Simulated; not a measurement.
# Sb_Mg (+1) in a 54-atom cell of MgO (Fm-3m)

One charge state (+1) of a substitutional impurity in MgO (Fm-3m), run in a cell of 54 host atoms with 1 Mg taken out and 1 Sb put in.

Method: plane-wave PAW DFT, r2SCAN; relaxation and single points of a defect supercell at fixed charge in a uniform background.

## Step 1: Starting point

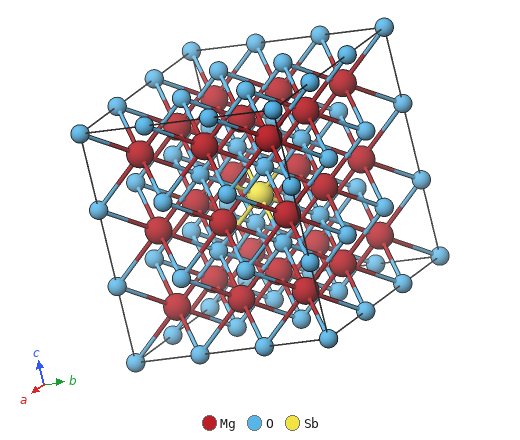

Start, viewed slightly off an axis; magnesium red, oxygen blue, antimony yellow. Bonds to atoms that aren't drawn are left out. Some periodic images of atoms are drawn too.

The cell holds 54 atoms: 26 Mg, 27 O and 1 Sb. Cell: a = 8.925 Å, b = 8.925 Å, c = 8.925 Å, α = 60.0°, β = 60.0°, γ = 60.0°. It derives from MgO (space group Fm-3m). Nearest the centre at fractional (0.667, 0.667, 0.333): Sb51 at 0.00 Å, O28 at 2.10 Å, O44 at 2.10 Å, O32 at 2.10 Å, O34 at 2.10 Å, O46 at 2.10 Å, O50 at 2.10 Å, Mg9 at 2.98 Å. The cell carries charge +1.

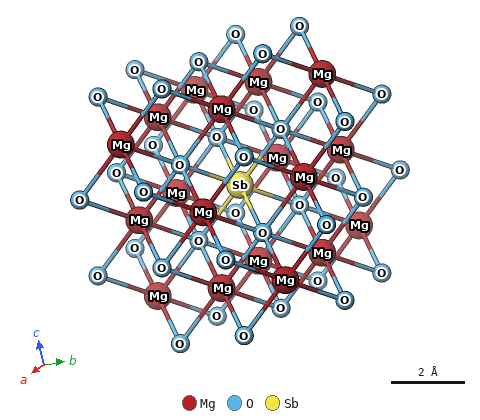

The atoms within 5 Å of the centre.

Known beforehand: the electronic dielectric constant, 3.24, and the static one, 10.37, from a response run on this crystal (DFPT, PBEsol) at that run's own cell.

The cell's shortest repeat is 8.9 Å.

## Step 2: Relaxing the atoms, r2SCAN

Each atom starts 0.05 Å or so off its site in a random direction: a symmetric start keeps its symmetry, and would miss off-centre moves and Jahn–Teller distortions. Forces are taken at one point at (¼, ¼, ¼). The cell holds 1 electron fewer than the neutral one, with a uniform background that keeps it neutral on the whole.

Input file qp1.relax/input.yaml:

```yaml
crystal:
  lattice:
    - [0.0, 6.31124291, 6.31124291]
    - [6.31124291, 0.0, 6.31124291]
    - [6.31124291, 6.31124291, 0.0]
  atoms:
    - { symbol: Mg, position: [0.0, 0.0, 0.0] }
    - { symbol: O, position: [0.16666667, 0.16666667, 0.16666667] }
    - { symbol: Mg, position: [0.0, 0.0, 0.33333333] }
    - { symbol: O, position: [0.16666667, 0.16666667, 0.5] }
    - { symbol: Mg, position: [0.0, 0.0, 0.66666667] }
    - { symbol: O, position: [0.16666667, 0.16666667, 0.83333333] }
    - { symbol: Mg, position: [0.0, 0.33333333, 0.0] }
    - { symbol: O, position: [0.16666667, 0.5, 0.16666667] }
    - { symbol: Mg, position: [0.0, 0.33333333, 0.33333333] }
    - { symbol: O, position: [0.16666667, 0.5, 0.5] }
    - { symbol: Mg, position: [0.0, 0.33333333, 0.66666667] }
    - { symbol: O, position: [0.16666667, 0.5, 0.83333333] }
    - { symbol: Mg, position: [0.0, 0.66666667, 0.0] }
    - { symbol: O, position: [0.16666667, 0.83333333, 0.16666667] }
    - { symbol: Mg, position: [0.0, 0.66666667, 0.33333333] }
    - { symbol: O, position: [0.16666667, 0.83333333, 0.5] }
    - { symbol: Mg, position: [0.0, 0.66666667, 0.66666667] }
    - { symbol: O, position: [0.16666667, 0.83333333, 0.83333333] }
    - { symbol: Mg, position: [0.33333333, 0.0, 0.0] }
    - { symbol: O, position: [0.5, 0.16666667, 0.16666667] }
    - { symbol: Mg, position: [0.33333333, 0.0, 0.33333333] }
    - { symbol: O, position: [0.5, 0.16666667, 0.5] }
    - { symbol: Mg, position: [0.33333333, 0.0, 0.66666667] }
    - { symbol: O, position: [0.5, 0.16666667, 0.83333333] }
    - { symbol: Mg, position: [0.33333333, 0.33333333, 0.0] }
    - { symbol: O, position: [0.5, 0.5, 0.16666667] }
    - { symbol: Mg, position: [0.33333333, 0.33333333, 0.33333333] }
    - { symbol: O, position: [0.5, 0.5, 0.5] }
    - { symbol: Mg, position: [0.33333333, 0.33333333, 0.66666667] }
    - { symbol: O, position: [0.5, 0.5, 0.83333333] }
    - { symbol: Mg, position: [0.33333333, 0.66666667, 0.0] }
    - { symbol: O, position: [0.5, 0.83333333, 0.16666667] }
    - { symbol: Mg, position: [0.33333333, 0.66666667, 0.33333333] }
    - { symbol: O, position: [0.5, 0.83333333, 0.5] }
    - { symbol: Mg, position: [0.33333333, 0.66666667, 0.66666667] }
    - { symbol: O, position: [0.5, 0.83333333, 0.83333333] }
    - { symbol: Mg, position: [0.66666667, 0.0, 0.0] }
    - { symbol: O, position: [0.83333333, 0.16666667, 0.16666667] }
    - { symbol: Mg, position: [0.66666667, 0.0, 0.33333333] }
    - { symbol: O, position: [0.83333333, 0.16666667, 0.5] }
    - { symbol: Mg, position: [0.66666667, 0.0, 0.66666667] }
    - { symbol: O, position: [0.83333333, 0.16666667, 0.83333333] }
    - { symbol: Mg, position: [0.66666667, 0.33333333, 0.0] }
    - { symbol: O, position: [0.83333333, 0.5, 0.16666667] }
    - { symbol: Mg, position: [0.66666667, 0.33333333, 0.33333333] }
    - { symbol: O, position: [0.83333333, 0.5, 0.5] }
    - { symbol: Mg, position: [0.66666667, 0.33333333, 0.66666667] }
    - { symbol: O, position: [0.83333333, 0.5, 0.83333333] }
    - { symbol: Mg, position: [0.66666667, 0.66666667, 0.0] }
    - { symbol: O, position: [0.83333333, 0.83333333, 0.16666667] }
    - { symbol: Sb, position: [0.66666667, 0.66666667, 0.33333333] }
    - { symbol: O, position: [0.83333333, 0.83333333, 0.5] }
    - { symbol: Mg, position: [0.66666667, 0.66666667, 0.66666667] }
    - { symbol: O, position: [0.83333333, 0.83333333, 0.83333333] }
  host:
    repeats: [3, 3, 3]
    atoms:
      - { symbol: Mg, position: [0.0, 0.0, 0.0] }
      - { symbol: O, position: [0.5, 0.5, 0.5] }
total_charge: 1
basis:
  ecutwfc: 500
  xc_grid: 2
hamiltonian:
  xc: r2scan
  pseudopotentials: { kind: paw, paw: { folder: soft_1 } }
kpoints:
  mp_grid: { grid: [1, 1, 1], shift: [0.25, 0.25, 0.25] }
scf:
  occupations: { method: fixed }
  max_iter: 80
output:
  forces: true
  charged_corrections:
    epsilon: 3.24
    static_epsilon: 10.37
    defect_position: [0.666667, 0.666667, 0.333333]
relax:
  f_tol: 0.02
  max_steps: 80
  random_displacement: { amplitude: 0.05, seed: 2801 }
checkpoint:
  write: "../qp1.relax.run"
  compress: false
  write_wavefunctions: true
  write_every: 100000
```

Started as:

```bash
dft run input.yaml --threads 4 --pin off --max-ram 7536MiB --backend cpu --events-out ev --progress --plain --runs-dir out
```

Numbers of over 12 decimals in the logs are rounded to 6 here.

What it wrote:

```text
[... repeated set-up lines and file paths are left out, and long positions are rounded to six places ...]
Engine: dft, aarch64-unknown-linux-gnu
Pseudopotentials: kind: paw
Pseudopotential: Mg, paw, valence charge 10, recommended cutoff 500 eV (meta_gga), soft_1/Mg.paw
Pseudopotential: O, paw, valence charge 6, recommended cutoff 500 eV (meta_gga), soft_1/O.paw
Pseudopotential: Sb, paw, valence charge 15, recommended cutoff 500 eV (meta_gga), soft_1/Sb.paw
Functional definition: r2SCAN
  parameter k0 = 0.174
  parameter k1 = 0.065
  parameter a1 = 4.9479
  exchange = r2scan_x(k0 = k0, k1 = k1, a1 = a1)
  correlation = r2scan_c
Crystal: 54 atoms, lattice volume = 502.776 Å³
Basis set: ecut = 500 eV, 12675 PW (Γ), exchange–correlation on 144×144×144 points (8 copies of the dense FFT grid, shifted against one another)
Bands: 272, of which v1, the nominal top of the filled ones, is band 218 counted from 1 (217 counted from 0)
Symmetry: 1 space group operations
k-points: 1
Non-local potential: Mg, projectors of the file, l = 0: 3, l = 1: 2, l = 2: 1
Non-local potential: O, projectors of the file, l = 0: 2, l = 1: 2, l = 2: 1
Non-local potential: Sb, projectors of the file, l = 0: 2, l = 1: 2, l = 2: 2, l = 3: 1
PAW form: soft (Blöchl's): semilocal exchange-correlation on the pseudo side does not see the compensation charge
PAW frozen core: Mg, regenerated for the run's functional (the file was generated under x = pbe(κ = 0.804, μ = 0.219515), c = pbe(β = 0.066725))
PAW frozen core: O, regenerated for the run's functional (the file was generated under x = pbe(κ = 0.804, μ = 0.219515), c = pbe(β = 0.066725))
PAW frozen core: Sb, regenerated for the run's functional (the file was generated under x = pbe(κ = 0.804, μ = 0.219515), c = pbe(β = 0.066725))
PAW one-centre angular grid: Mg, 302 points (default); XC on 224 Gauss nodes
PAW one-centre angular grid: O, 302 points (default); XC on 160 Gauss nodes
PAW one-centre angular grid: Sb, 590 points (default); XC on 160 Gauss nodes
Initial density: superposition of atomic densities (chi_scale 0.1, normalization cell, long waves kept (reshape's long-wave potential 0.13 eV rms))
Initial wavefunctions: pseudopotential atomic-orbital guess
Functional: x = r2scan, c = r2scan; τ floored in thin density (d = 2e-4 eV/Å³)
SCF iter   1: F=—  HF=-72019.093628 eV  |F-HF|=—  |Δ(HF+E_count)|=         —  Δρ=8.47e-2  dr2=2.50e1  dr2_τ=2.06e0  ethr=3.10e-3  ⟨swp⟩=5.0  Hψ=784  notcnv=0  defer=51
preconditioner: auto → Resta (q_TF=auto, 2.664 Å⁻¹)  ε∞=3.1  [insulator: Δε(μ)=1.713 eV  Ē_g=17.072 eV  n_scr=168 (ndim 8)  ℏωp=24.5 eV  f_vac=0.000  ε∞_Penn≈3.1]
SCF iter   2: F=—  HF=-72023.894599 eV  |F-HF|=—  |Δ(HF+E_count)|=    4.80e0  Δρ=4.33e-2  dr2=6.04e0  dr2_τ=3.10e-1  ethr=3.10e-3  ⟨swp⟩=2.0  Hψ=488  notcnv=0  defer=49
SCF iter   3: F=—  HF=-72027.533233 eV  |F-HF|=—  |Δ(HF+E_count)|=    3.64e0  Δρ=1.29e-2  dr2=6.24e-1  dr2_τ=7.27e-2  ethr=1.39e-3  ⟨swp⟩=2.0  Hψ=445  notcnv=0  defer=50
SCF iter   4: F=—  HF=-72027.790925 eV  |F-HF|=—  |Δ(HF+E_count)|=   2.58e-1  Δρ=4.71e-3  dr2=7.48e-2  dr2_τ=1.19e-2  ethr=1.43e-4  ⟨swp⟩=3.0  Hψ=337  notcnv=0  defer=52
SCF iter   5: F=—  HF=-72027.802189 eV  |F-HF|=—  |Δ(HF+E_count)|=   1.13e-2  Δρ=1.00e-3  dr2=3.27e-3  dr2_τ=2.59e-4  ethr=1.72e-5  ⟨swp⟩=3.0  Hψ=403  notcnv=0  defer=52
SCF iter   6: F=—  HF=-72027.805562 eV  |F-HF|=—  |Δ(HF+E_count)|=   3.37e-3  Δρ=3.46e-4  dr2=3.55e-4  dr2_τ=2.77e-5  ethr=7.51e-7  ⟨swp⟩=2.0  Hψ=338  notcnv=0  defer=52
SCF iter   7: F=—  HF=-72027.805962 eV  |F-HF|=—  |Δ(HF+E_count)|=   4.00e-4  Δρ=1.12e-4  dr2=4.46e-5  dr2_τ=5.82e-6  ethr=8.14e-8  ⟨swp⟩=2.0  Hψ=336  notcnv=0  defer=52
SCF iter   8: F=-72027.805958 eV  HF=-72027.805956 eV  |F-HF|=1.30e-6  |Δ(HF+E_count)|=   5.47e-6  Δρ=2.71e-5  dr2=1.90e-6  dr2_τ=3.01e-7  ethr=2.29e-9  ⟨swp⟩=5.0  Hψ=827  notcnv=0
SCF 1 converged in 8 iterations: F = -72027.805958 eV  dr2 = 1.90e-6
  greatest PAW one-centre occupation: 1.000 electrons in one spin orbital (limit 2), on the Mg atom at site 30 (counted from 0), in its partial waves of l = 0
relax step   1: F+E_penalty+E_count = -72027.80595760 eV  Δ(F+E_penalty+E_count) = +0.000e0 eV  max|allowed force component| = 3.225e0 eV/Å  Δτ_max = 0.0000 Å  (8 SCF iters, dr2 threshold 1.00e-5 eV, accepted)
[... the SCF cycles and remarks between the steps are left out from here to the last step ...]
relax step   2: F+E_penalty+E_count = -72029.76009409 eV  Δ(F+E_penalty+E_count) = -1.954e0 eV  max|allowed force component| = 8.770e-1 eV/Å  Δτ_max = 0.1244 Å  (7 SCF iters, dr2 threshold 1.00e-4 eV, accepted)
relax step   3: F+E_penalty+E_count = -72030.21534879 eV  Δ(F+E_penalty+E_count) = -4.553e-1 eV  max|allowed force component| = 2.281e-2 eV/Å  Δτ_max = 0.0632 Å  (6 SCF iters, dr2 threshold 4.81e-5 eV, accepted)
relax step   4: F+E_penalty+E_count = -72030.21535567 eV  Δ(F+E_penalty+E_count) = -6.884e-6 eV  max|allowed force component| = 2.323e-2 eV/Å  Δτ_max = 0.0000 Å  (4 SCF iters, accepted)
SCF iter   1: F=—  HF=-72030.215111 eV  |F-HF|=—  |Δ(HF+E_count)|=         —  Δρ=4.04e-4  dr2=8.35e-4  dr2_τ=4.62e-3  ethr=1.92e-6  ⟨swp⟩=5.0  Hψ=487  notcnv=0  defer=52
SCF iter   2: F=—  HF=-72030.215118 eV  |F-HF|=—  |Δ(HF+E_count)|=   6.63e-6  Δρ=2.16e-4  dr2=1.76e-4  dr2_τ=1.85e-5  ethr=1.92e-7  ⟨swp⟩=2.0  Hψ=407  notcnv=0  defer=52
SCF iter   3: F=—  HF=-72030.215124 eV  |F-HF|=—  |Δ(HF+E_count)|=   6.23e-6  Δρ=8.42e-5  dr2=3.57e-5  dr2_τ=4.28e-6  ethr=4.03e-8  ⟨swp⟩=2.0  Hψ=336  notcnv=0  defer=50
SCF iter   4: F=—  HF=-72030.215681 eV  |F-HF|=—  |Δ(HF+E_count)|=   5.57e-4  Δρ=2.18e-5  dr2=1.51e-6  dr2_τ=1.44e-7  ethr=8.20e-9  ⟨swp⟩=2.0  Hψ=336  notcnv=0  defer=50
SCF iter   5: F=—  HF=-72030.215682 eV  |F-HF|=—  |Δ(HF+E_count)|=   6.55e-7  Δρ=6.91e-6  dr2=1.99e-7  dr2_τ=2.84e-8  ethr=3.47e-10  ⟨swp⟩=2.0  Hψ=336  notcnv=0  defer=50
SCF iter   6: F=-72030.215682 eV  HF=-72030.215682 eV  |F-HF|=3.25e-9  |Δ(HF+E_count)|=   6.14e-9  Δρ=2.53e-6  dr2=2.24e-8  dr2_τ=3.02e-9  ethr=2.29e-11  ⟨swp⟩=4.0  Hψ=826  notcnv=0
SCF 5 converged in 6 iterations: F = -72030.215682 eV  dr2 = 2.24e-8
relax step   5: F+E_penalty+E_count = -72030.21568155 eV  Δ(F+E_penalty+E_count) = -3.259e-4 eV  max|allowed force component| = 1.678e-2 eV/Å  Δτ_max = 0.0048 Å  (6 SCF iters, accepted)
NSCF: frozen V_eff on 1 k-points
the band table was solved once a step of the walk had ended and its energy, with any forces and stress, was formed, with the checks that follow a solve (1140 applications of the Hamiltonian). They found nothing against the state; [...]
iter 1 solved again at ethr=5.13e-12 eV; its pass at ethr=3.10e-3 eV (dr2=2.24e-8 eV) is discarded
SCF iter   1: F=—  HF=-72030.215682 eV  |F-HF|=—  |Δ(HF+E_count)|=         —  Δρ=2.53e-6  dr2=2.24e-8  dr2_τ=3.01e-9  ethr=5.13e-12  ⟨swp⟩=1.0  Hψ=755  notcnv=0
SCF iter   2: F=-72030.215682 eV  HF=-72030.215682 eV  |F-HF|=2.33e-9  |Δ(HF+E_count)|=   1.75e-9  Δρ=1.12e-6  dr2=4.42e-9  dr2_τ=5.21e-10  ethr=5.13e-12  ⟨swp⟩=3.0  Hψ=608  notcnv=0
SCF 6 converged in 2 iterations: F = -72030.215682 eV  dr2 = 4.42e-9
NSCF: frozen V_eff on 1 k-points
the band table was solved once a step of the walk had ended and its energy, with any forces and stress, was formed, with the checks that follow a solve (796 applications of the Hamiltonian). They found nothing against the state; [...]
SCF converged after 2 iterations
Free energy (F): -72030.215682 eV
Harris-Foulkes:  -72030.215682 eV  (|F-HF|=2.33e-9)
Internal energy: -72030.215682 eV  (E = F + TS)
E sigma→0 (E₀):  -72030.215682 eV
Fermi energy:    10.450585 eV
--- Per-component energies (eV) ---
  E_band       = -8107.480786
  E_kinetic    = 6696.529221
  E_local      = -45201.536219  (includes V_loc(G=0)·N_el)
  E_nonlocal   = 6852.121829
  E_hartree    = 15136.630949
  E_xc         = -2727.958275
  E_vxc        = -3894.003131  (∫ρ·V_xc dr)
  E_paw        = -16923.741091  (= ΣΔE_a)
  E_vpaw       = -3081.797089  (= ΣTr[D̂ρ^β])
  E_aug_tail   = 0.007421  (compensation charges beyond the density's cutoff)
  E_vtau       = 247.935091  (kinetic-family band-sum trace: ∫τ·v_τ [+ j·A + Jᵃ·Aᵃ] dr)
  E_ewald      = -35861.231753
  E_core_change = -1.037763  (= ΣΔE_core)
  E_smearing   = -0.000000  (= −TS)
  E_closure    = -0.000000  (closes the sum)
  E_deformation_potential = 18.757095  (in the stress; not in F)
  Σ components = -72030.215682   (vs F -72030.215682, Δ=0.00e0)
--- Forces (eV/Å), atoms counted from 1 ---
  atom   1  Mg    -0.00007677     0.00181693     0.00087626
  atom   2  O      0.00168942     0.00135788     0.00002749
  [... 25 atoms left out ...]
  atom  28  O     -0.00239492    -0.01672852     0.00321453
  [... 3 atoms left out ...]
  atom  32  O     -0.01157905     0.00384856    -0.01607729
  [... 1 atom left out ...]
  atom  34  O     -0.00271826     0.01123405     0.00206296
  atom  35  Mg     0.00030761    -0.00076080    -0.00109875
  [... 8 atoms left out ...]
  atom  44  O      0.00309927    -0.01133511    -0.00204790
  [... 1 atom left out ...]
  atom  46  O      0.01031331    -0.00344882     0.01667079
  atom  47  Mg     0.00048024    -0.00364054     0.00399379
  [... 2 atoms left out ...]
  atom  50  O      0.00143061     0.01631250    -0.00251537
  atom  51  Sb    -0.00067212     0.00040231     0.00085559
  [... 1 atom left out ...]
  atom  53  Mg     0.00276718     0.00337008     0.00262969
  [... 1 atom left out ...]
  max |Σ_I F_I| component: 1.36e-2 eV/Å
--- Charged-cell corrections in eV (Makov–Payne, q = +1.000 e, ε = 10.370) ---
  F (periodic)     = -72030.215682  (uncorrected; the corrections below are reported, never added to it)
  E_corr1          = +0.252188  (monopole, q²α_M/2εL)
  F Makov-Payne    = -72029.963494  (F + E_corr1; no measured alignment; for a localised charge, not one spread in a band: unchecked)
  no potential alignment in this run, which stands beside a crystal: run the host's input off dft write-host-input, and read the two finished runs by dft place-levels (neither reads a slab, a wire or a sheet, whose cell leaves a vacuum)
--- Band table (eV) ---
  k-point 0: bands = ["-66.7907", "-66.7890", "-66.7883", "-66.7871", [... 264 left out ...] "21.6555", "21.7654", "21.7755", "21.8134"]
--- Relaxed structure (5 steps of the walk, 5 accepted, 0 SCFs on fresh bases) ---
  F+E_penalty+E_count = -72030.21568155 eV   max|allowed force component| = 1.678e-2 eV/Å
  atoms:
    - { symbol: Mg, position: [0.002980, 0.002028, -0.002861] }
    - { symbol: O, position: [0.167002, 0.166030, 0.165942] }
    [... 25 atoms left out ...]
    - { symbol: O, position: [0.491751, 0.490481, 0.508968] }
    [... 3 atoms left out ...]
    - { symbol: O, position: [0.491642, 0.842000, 0.157648] }
    [... 1 atom left out ...]
    - { symbol: O, position: [0.491261, 0.841598, 0.508458] }
    - { symbol: Mg, position: [0.326854, 0.666059, 0.673338] }
    [... 8 atoms left out ...]
    - { symbol: O, position: [0.842792, 0.490537, 0.157810] }
    [... 1 atom left out ...]
    - { symbol: O, position: [0.842374, 0.490157, 0.508627] }
    - { symbol: Mg, position: [0.667046, 0.325760, 0.673379] }
    [... 2 atoms left out ...]
    - { symbol: O, position: [0.842282, 0.841652, 0.157323] }
    - { symbol: Sb, position: [0.667008, 0.666067, 0.333144] }
    [... 1 atom left out ...]
    - { symbol: Mg, position: [0.666941, 0.665994, 0.673304] }
    [... 1 atom left out ...]
```

Elapsed: 54 s, on 4 threads of Arm Neoverse V2, shared host; peak memory 1.5 GiB; 3.4 min of CPU time.

The steps of the relaxation:

| step | energy less that of the first step (eV) | largest force component (eV/Å) |
| --- | --- | --- |
| 1 | 0.0000 | 3.2248 |
| 2 | -1.9541 | 0.8770 |
| 3 | -2.4094 | 0.0228 |
| 4 | -2.4094 | 0.0232 |
| 5 | -2.4097 | 0.0168 |

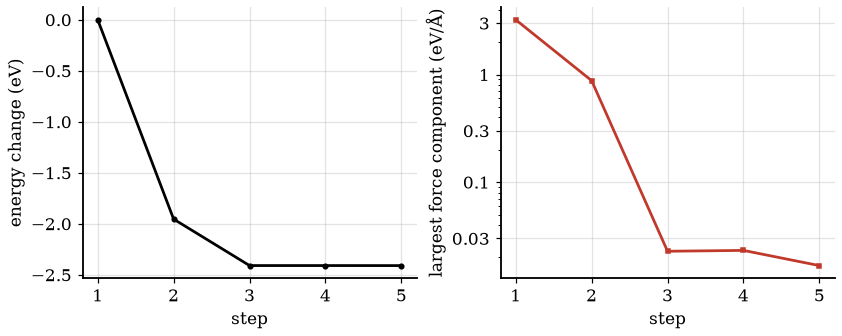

Energy and largest force along the relaxation.

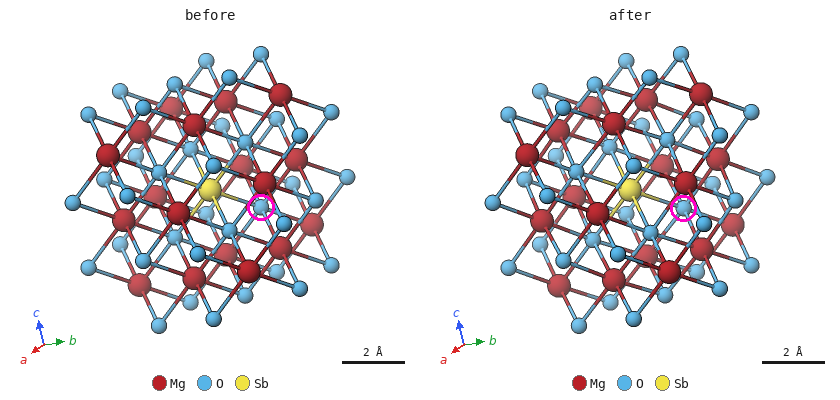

Before and after: the atoms that start within 5 Å of the centre. O32, which moves most, is ringed if it is among them.

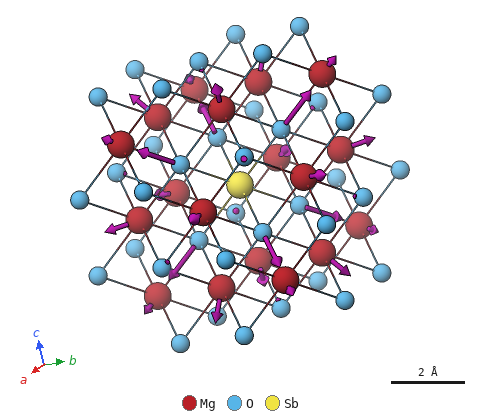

Displacements in the relaxation from the typed sites near the centre, exaggerated, the mean shift taken out; the longest in the cell stands for 0.11 Å.

The atoms that moved most (Å, from the sites as typed, ahead of the random displacement, the mean shift of all atoms taken out):

```csv
atom,dx,dy,dz,length
O32,0.003,-0.111,0.003,0.111
O34,0.111,-0.003,-0.001,0.111
O28,0.002,0.004,-0.111,0.111
O46,-0.003,0.111,-0.004,0.111
O50,-0.001,-0.003,0.111,0.111
O44,-0.111,0.003,0.002,0.111
Mg47,0.000,0.044,-0.044,0.062
Mg37,0.000,-0.044,0.044,0.062
```

The largest force component ends at 0.0168 eV/Å, within the tolerance of 0.02 eV/Å. The energy fell by 2.41 eV, counted from the randomly displaced start.

Neighbours of Sb51 at the end:

```
atom  distance (Å)
 O28         2.214
 O34         2.214
 O46         2.214
 O50         2.214
 O32         2.214
 O44         2.214
Mg33         3.035
Mg15         3.035
Mg49         3.035
Mg53         3.035
Mg39         3.036
Mg45         3.036
Mg35         3.036
Mg13         3.037
Mg21         3.037
 Mg9         3.037
```

(Continued in part 2 of 2.)

[Logs are printed without paths, hosts, clocks, repeated set-up lines and the standing remarks that a program may print on its own settings, such as how far it seeks lower states.]

[Hosts, paths, dates, database ids (printed as entryN), source tags and the programs' standing remarks are cut or masked in the printed files.]

[A defect's name tells the site on which it was built; relaxed atoms can leave that site.]

[For some hosts the program warned that the k-mesh of the response run may be too coarse for force constants and the static dielectric constant; such warnings are not shown here.]
